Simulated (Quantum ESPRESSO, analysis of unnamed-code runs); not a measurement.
## LiBr (Fm-3m):V_Br, the line between charges +1/0 (Quantum ESPRESSO)

How strongly does a change of charge (+1/0) at V_Br couple to the lattice of LiBr (Fm-3m)? Model: a cell of 32 host atoms with 1 Br taken out.

Calculated with Quantum ESPRESSO 7.5; Quantum ESPRESSO plane-wave DFT, PBE, GBRV 1.5 PBE potentials; two charge states of a defect supercell and the line between their minima.

## (1) The structure

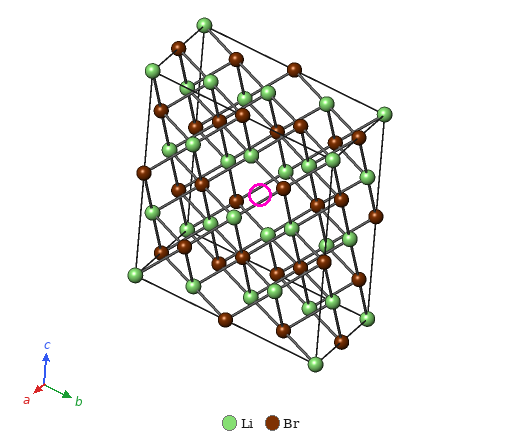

Start, viewed slightly off an axis; lithium green, bromine brown. A ring marks the centre wherever it is empty. Some periodic images of atoms are drawn too.

The cell holds 31 atoms: 16 Li and 15 Br. Its edges and angles: a = 9.543 Å, b = 9.543 Å, c = 9.543 Å, α = 109.5°, β = 109.5°, γ = 109.5°. It derives from LiBr. Nearest the centre at fractional (0.500, 0.500, 0.500): Li12 at 2.74 Å, Li15 at 2.76 Å, Li16 at 2.76 Å, Li6 at 2.76 Å, Li10 at 2.76 Å, Li7 at 2.77 Å, Br27 at 3.88 Å, Br24 at 3.88 Å. The cell carries charge +1.

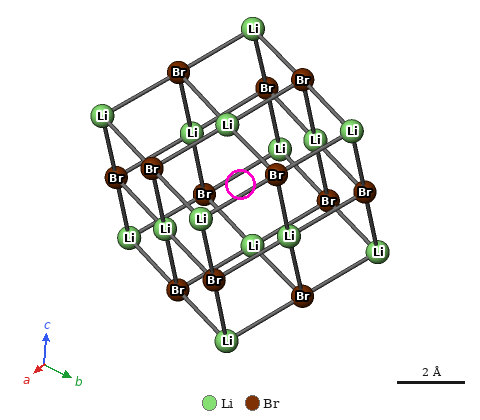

The atoms within 5 Å of the centre. A ring marks the centre wherever it is empty.

The host's cell was relaxed beforehand at this level; the supercell's shortest repeat is 9.5 Å, and it is sampled at the zone centre.

## (2) Relaxation at charge +1

Each charge is relaxed from slightly displaced atoms, without symmetry and at a held total moment; a net charge is offset by a uniform background.

pw.in

```
&CONTROL
  calculation = 'relax'
  prefix = 'pwscf'
  outdir = './tmp'
  pseudo_dir = './pseudo'
  tprnfor = .true.
  disk_io = 'low'
  nstep = 90
  forc_conv_thr = 0.00047
  etot_conv_thr = 0.0001
/
&SYSTEM
  ibrav = 0
  nat = 31
  ntyp = 2
  ecutwfc = 45
  ecutrho = 360
  nbnd = 84
  occupations = 'smearing'
  smearing = 'fd'
  degauss = 0.00073499
  tot_charge = 1
  nosym = .true.
/
&ELECTRONS
  conv_thr = 3d-08
  electron_maxstep = 100
  mixing_beta = 0.5
/
&IONS
  ion_dynamics = 'bfgs'
/
ATOMIC_SPECIES
Li     6.9400 li_pbe_v1.4.uspp.F.UPF
Br    79.9040 br_pbe_v1.4.uspp.F.UPF
CELL_PARAMETERS angstrom
  -5.5094140363    5.5094140363    5.5094140363
   5.5094140363   -5.5094140363    5.5094140363
   5.5094140363    5.5094140363   -5.5094140363
ATOMIC_POSITIONS crystal
Li     0.0000334986   -0.0003715110    0.0004083588
Li    -0.0019688809    0.2474376970    0.7481686855
Li     0.0011543996    0.4994118300    0.5019063173
Li     0.0011526576    0.7496411761    0.2498221687
Li     0.2486935273    0.0001036804    0.7488768491
Li     0.2475471571    0.2503235654    0.4991166329
Li     0.2457373787    0.4949046880    0.2456563977
Li     0.2486438910    0.7500492428   -0.0020454139
Li     0.4963194489   -0.0032126946    0.4999589160
Li     0.5000882236    0.2494209222    0.2492006493
Li     0.4980175673    0.4965849524   -0.0027333520
Li     0.5003449059    0.7477996227    0.7503431327
Li     0.7504094666   -0.0008387309    0.2511596535
Li     0.7502372021    0.2499347660   -0.0000016850
Li     0.7519534251    0.5001820987    0.7484359740
Li     0.7513323604    0.7480563396    0.4990637453
Br     0.0037608486    0.0001644313    0.5018499419
Br     0.0008864906    0.2491524516    0.2484688399
Br     0.0008390996    0.4996524593    0.0006726597
Br     0.0010384866    0.7499885450    0.7528665982
Br     0.2495425478    0.0004497852    0.2496458303
Br     0.2489443103    0.2481167818   -0.0024047423
Br     0.2497572712    0.4994217662    0.7527824908
Br     0.2481683401    0.7462059548    0.4997988820
Br     0.5015787451    0.0010806663   -0.0007629534
Br     0.4990528176    0.2504367452    0.7504930522
Br     0.5014913171    0.7490767344    0.2517333976
Br     0.7503155761   -0.0005778076    0.7500665797
Br     0.7484677291    0.2497157515    0.4982148491
Br     0.7524765106    0.5002852036    0.2509836072
Br     0.7504472047    0.7495044666    0.0008770044
K_POINTS gamma
```

On the command line:

```console
OMP_NUM_THREADS=1 mpirun -n 4 pw.x -in pw.in > pw.out
```

The log of the run:

```text
[shortened: banners, details of potentials and solvers, and blank lines are left out]
     gamma-point specific algorithms are used
     bravais-lattice index     =            0
     lattice parameter (alat)  =      18.0329  a.u.
     unit-cell volume          =    4514.1172 (a.u.)^3
     number of atoms/cell      =           31
     number of atomic types    =            2
     number of electrons       =       152.00
     number of Kohn-Sham states=           84
     kinetic-energy cutoff     =      45.0000  Ry
     charge density cutoff     =     360.0000  Ry
     scf convergence threshold =      3.0E-08
     mixing beta               =       0.5000
     number of iterations used =            8  plain     mixing
     energy convergence thresh.=      1.0E-04
     force convergence thresh. =      4.7E-04
     Exchange-correlation=  SLA  PW   PBX  PBC
                           (   1   4   3   4   0   0   0)
     nstep                     =           90
     crystal axes: (cart. coord. in units of alat)
               a(1) = (  -0.577350   0.577350   0.577350 )
               a(2) = (   0.577350  -0.577350   0.577350 )
               a(3) = (   0.577350   0.577350  -0.577350 )
     PseudoPot. # 1 for Li read from file:
     li_pbe_v1.4.uspp.F.UPF
     Pseudo is Ultrasoft, Zval =  3.0
     PseudoPot. # 2 for Br read from file:
     br_pbe_v1.4.uspp.F.UPF
     Pseudo is Ultrasoft + core correction, Zval =  7.0
[...]
atomic species   valence    mass     pseudopotential
     Li                3.00     6.94000     Li( 1.00)
     Br                7.00    79.90400     Br( 1.00)
     No symmetry found
     site n.     atom                  positions (alat units)
         1        Li     tau(   1) = (   0.0000019   0.0004696  -0.0004309  )
         2        Li     tau(   2) = (   0.5759503   0.2879604  -0.2902339  )
         3        Li     tau(   3) = (   0.5774448   0.0021067  -0.0007737  )
         4        Li     tau(   4) = (   0.5763749  -0.2879052   0.2892361  )
[...]
number of k points=     1  Fermi-Dirac smearing, width (Ry)=  0.0007
                       cart. coord. in units 2pi/alat
        k(    1) = (   0.0000000   0.0000000   0.0000000), wk =   2.0000000
     Dense  grid:   260182 G-vectors     FFT dimensions: ( 120, 120, 120)
     Smooth grid:    92221 G-vectors     FFT dimensions: (  80,  80,  80)
     starting charge     145.7878, renormalised to     152.0000
     Self-consistent Calculation
     iteration #  1     ecut=    45.00 Ry     beta= 0.50
     total energy              =    -937.95646748 Ry
     estimated scf accuracy    <       0.25286313 Ry
     iteration #  2     ecut=    45.00 Ry     beta= 0.50
     total energy              =    -937.93577493 Ry
     estimated scf accuracy    <       0.05061132 Ry
     iteration #  3     ecut=    45.00 Ry     beta= 0.50
     total energy              =    -937.94527462 Ry
     estimated scf accuracy    <       0.00060884 Ry
[...]
estimated scf accuracy    <       0.00002774 Ry
     iteration #  6     ecut=    45.00 Ry     beta= 0.50
     total energy              =    -937.94614544 Ry
     estimated scf accuracy    <       0.00000233 Ry
     iteration #  7     ecut=    45.00 Ry     beta= 0.50
     total energy              =    -937.94614660 Ry
     estimated scf accuracy    <       0.00000062 Ry
     iteration #  8     ecut=    45.00 Ry     beta= 0.50
     End of self-consistent calculation
          k = 0.0000 0.0000 0.0000 ( 11608 PWs)   bands (ev):
   -43.0874 -43.0820 -43.0735 -43.0709 -43.0657 -43.0286 -42.6191 -42.6184
   -42.6033 -42.5968 -42.5965 -42.5810 -42.5742 -42.5736 -42.5732 -42.5715
   -11.6682 -11.2962 -11.2825 -11.2759 -11.2683 -11.2634 -11.2560 -11.2508
   -11.2458 -11.2305 -11.1031 -11.0758 -11.0734 -11.0720 -10.9664  -1.0632
[...]
the Fermi energy is     4.9751 ev
!    total energy              =    -937.94614675 Ry
     estimated scf accuracy    <       0.00000002 Ry
     smearing contrib. (-TS)   =      -0.00000000 Ry
     internal energy E=F+TS    =    -937.94614675 Ry
     The total energy is F=E-TS. E is the sum of the following terms:
     one-electron contribution =    -166.70230762 Ry
     hartree contribution      =     115.63097675 Ry
     xc contribution           =    -446.97178205 Ry
     ewald contribution        =    -439.90303384 Ry
     convergence has been achieved in   8 iterations
     Forces acting on atoms (cartesian axes, Ry/au):
     atom    1 type  1   force =    -0.00004820   -0.00020272   -0.00022407
     atom    2 type  1   force =     0.00037893    0.00029210   -0.00010373
     atom    3 type  1   force =    -0.00014408   -0.00065720    0.00002265
     atom    4 type  1   force =    -0.00018753   -0.00009599   -0.00032399
[...]
Total force =     0.077155     Total SCF correction =     0.000298
     BFGS Geometry Optimization
     Energy error            =      6.0E-03 Ry
     Gradient error          =      2.5E-02 Ry/Bohr
     number of scf cycles    =   1
     number of bfgs steps    =   0
     energy             new  =    -937.9461467488 Ry
     new trust radius        =       0.0252984688 bohr
     new conv_thr            =       0.0000000300 Ry
ATOMIC_POSITIONS (crystal)
Li               0.0000130024       -0.0003845864        0.0003963087
Li              -0.0019598343        0.2474509136        0.7482009116
Li               0.0011239254        0.4994059982        0.5018678360
Li               0.0011324884        0.7496166104        0.2498085527
[...]
Self-consistent Calculation
[...]
k = 0.0000 0.0000 0.0000 ( 11608 PWs)   bands (ev):
[...]
the Fermi energy is     2.1032 ev
!    total energy              =    -937.99228923 Ry
[...]
convergence has been achieved in   8 iterations
     Forces acting on atoms (cartesian axes, Ry/au):
[...]
Total force =     0.001526     Total SCF correction =     0.000028
[...]
number of scf cycles    =  12
     number of bfgs steps    =  11
     energy             old  =    -937.9920039056 Ry
     energy             new  =    -937.9922892252 Ry
     CASE: energy            _new < energy            _old
     new trust radius        =       0.0023954571 bohr
[...]
ATOMIC_POSITIONS (crystal)
[...]
Self-consistent Calculation
     iteration #  1     ecut=    45.00 Ry     beta= 0.50
     total energy              =    -937.99229581 Ry
     estimated scf accuracy    <       0.00000045 Ry
     iteration #  2     ecut=    45.00 Ry     beta= 0.50
     total energy              =    -937.99229591 Ry
     estimated scf accuracy    <       0.00000005 Ry
     iteration #  3     ecut=    45.00 Ry     beta= 0.50
     total energy              =    -937.99229592 Ry
     estimated scf accuracy    <          6.8E-09 Ry
     iteration #  4     ecut=    45.00 Ry     beta= 0.50
     total energy              =    -937.99229592 Ry
     estimated scf accuracy    <          2.9E-09 Ry
     iteration #  5     ecut=    45.00 Ry     beta= 0.50
     End of self-consistent calculation
          k = 0.0000 0.0000 0.0000 ( 11608 PWs)   bands (ev):
   -42.8379 -42.8357 -42.8354 -42.8347 -42.8344 -42.8334 -42.7513 -42.7492
   -42.7491 -42.7485 -42.7481 -42.7456 -42.5838 -42.5812 -42.5805 -42.5802
   -11.7915 -11.5869 -11.5841 -11.3322 -11.2690 -11.2686 -11.2681 -11.2458
   -11.2454 -11.2448 -11.2231 -11.2212 -11.2207 -11.0580 -11.0577  -1.1873
[...]
the Fermi energy is     2.1014 ev
!    total energy              =    -937.99229592 Ry
     estimated scf accuracy    <          5.9E-11 Ry
     smearing contrib. (-TS)   =       0.00000000 Ry
     internal energy E=F+TS    =    -937.99229592 Ry
     The total energy is F=E-TS. E is the sum of the following terms:
     one-electron contribution =    -170.37022323 Ry
     hartree contribution      =     117.18071468 Ry
     xc contribution           =    -447.06141361 Ry
     ewald contribution        =    -437.74137376 Ry
     convergence has been achieved in   5 iterations
     Forces acting on atoms (cartesian axes, Ry/au):
     atom    1 type  1   force =    -0.00002638    0.00004891    0.00005672
     atom    2 type  1   force =     0.00011027    0.00012634    0.00016890
     atom    3 type  1   force =    -0.00011282   -0.00015253    0.00006108
     atom    4 type  1   force =     0.00005160   -0.00001877   -0.00008591
[...]
Total force =     0.001194     Total SCF correction =     0.000006
     Energy error            =      6.7E-06 Ry
     Gradient error          =      4.4E-04 Ry/Bohr
     bfgs converged in  13 scf cycles and  12 bfgs steps
     (criteria: energy <  1.0E-04 Ry, force <  4.7E-04 Ry/Bohr)
     End of BFGS Geometry Optimization
     Final energy             =    -937.9922959185 Ry
Begin final coordinates
ATOMIC_POSITIONS (crystal)
Li              -0.0004879998       -0.0008711486        0.0000711828
Li              -0.0018795284        0.2478698624        0.7487319788
Li               0.0001193820        0.4990849219        0.5007741744
Li               0.0006436714        0.7492374262        0.2496983733
[...]
End final coordinates
   JOB DONE.
```

Run time: 2.2 min. Hardware: 4 MPI ranks of Arm Neoverse V2, shared host; peak memory 1.3 GiB; 9 min of CPU time.

Step by step:

```csv
step,energy less that of the first step (eV)
0,0.0000
1,-0.0782
2,-0.1571
3,-0.2614
4,-0.3895
5,-0.5231
6,-0.6012
7,-0.6039
8,-0.6080
9,-0.6151
10,-0.6239
11,-0.6278
12,-0.6279
```

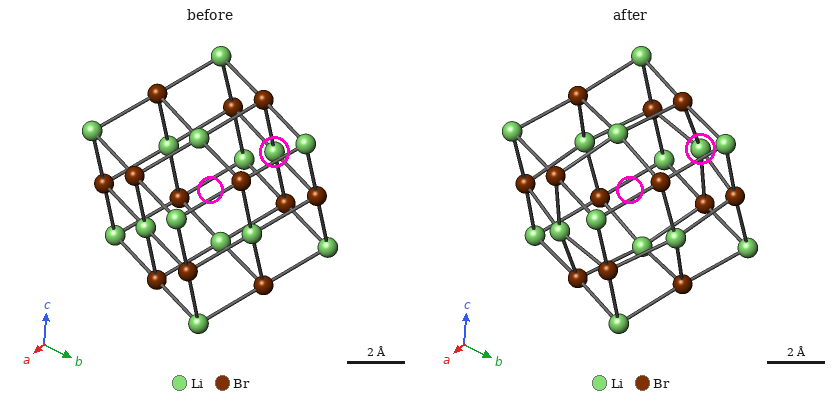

Before and after: the atoms that start within 5 Å of the centre. Li12, which moves most, is ringed if it is among them. A ring with no atom in it marks the empty centre.

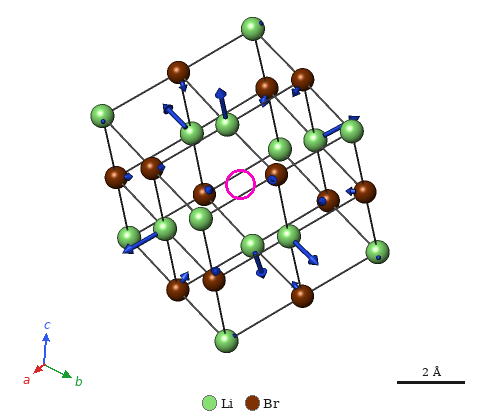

Displacements in the relaxation near the centre, exaggerated; the longest in the cell stands for 0.25 Å. A ring marks the centre wherever it is empty.

The atoms that moved most (Å):

```csv
atom,dx,dy,dz,length
Li12,0.255,-0.005,0.006,0.255
Li15,0.007,0.249,-0.017,0.249
Li10,-0.247,0.002,-0.001,0.247
Li16,0.011,-0.010,0.245,0.245
Li6,-0.008,0.015,-0.241,0.242
Li7,0.012,-0.227,0.019,0.228
Br23,-0.058,-0.013,0.058,0.083
Br22,0.054,0.059,0.000,0.080
```

Final coordinates:

```xyz
31
Lattice="-5.5094 5.5094 5.5094 5.5094 -5.5094 5.5094 5.5094 5.5094 -5.5094" Properties=species:S:1:pos:R:3 pbc="T T T"
Li   -0.0017    0.0025   -0.0079
Li    5.5010    2.7491   -2.7698
Li    5.5080    0.0100   -0.0086
Li    5.5000   -2.7486    2.7557
Li    2.7503    5.5090   -2.7518
Li    2.7568    2.7496   -0.2482
Li    2.7384   -0.2468    2.7457
Li    2.7546   -2.7570    5.5126
Li   -0.0046    5.5108   -0.0233
Li   -0.2554    2.7564    2.7558
Li   -0.0089    0.0024    5.5016
Li    5.7520    2.7653    2.7490
Li   -2.7596    5.5142    2.7404
Li   -2.7590    2.7518    5.5091
Li    2.7438    5.7592    2.7584
Li    2.7423    2.7577    5.7558
Br    2.7484    2.7603   -2.7577
Br    2.7483    0.0525    0.0436
Br    2.7506   -2.7537    2.7505
Br    8.2629   -0.0417   -0.0481
Br    0.0395    2.7600    0.0427
Br    0.0366    0.0500    2.7518
Br    5.4653    2.7592    0.0380
Br    5.4562    0.0538    2.7473
Br   -2.7609    2.7578    2.7559
Br    2.7504    5.4622    0.0466
Br    2.7494    0.0523    5.4559
Br   -0.0504    8.2686   -0.0478
Br    0.0392    5.4663    2.7517
Br    0.0392    2.7605    5.4621
Br   -0.0493   -0.0419    8.2590
```

Levels next to the filling edge at the end (bands from 1, the run's own zero):

```csv
spin,band,energy (eV),filled by count
both,72,1.453,yes
both,73,1.453,yes
both,74,1.560,yes
both,75,1.562,yes
both,76,1.562,yes
both,77,6.006,no
both,78,7.490,no
both,79,7.992,no
both,80,7.993,no
both,81,8.160,no
```

First to last step the energy falls by 0.628 eV; the largest move, 0.25 Å, is that of Li12.

(Part 1 of 2 ends here.)

[Logs are printed without paths, hosts, clocks, repeated set-up lines and the standing remarks that a program may print on its own settings, such as how far it seeks lower states.]

[Hosts, paths, dates, database ids (printed as entryN), source tags and the programs' standing remarks are cut or masked in the printed files.]
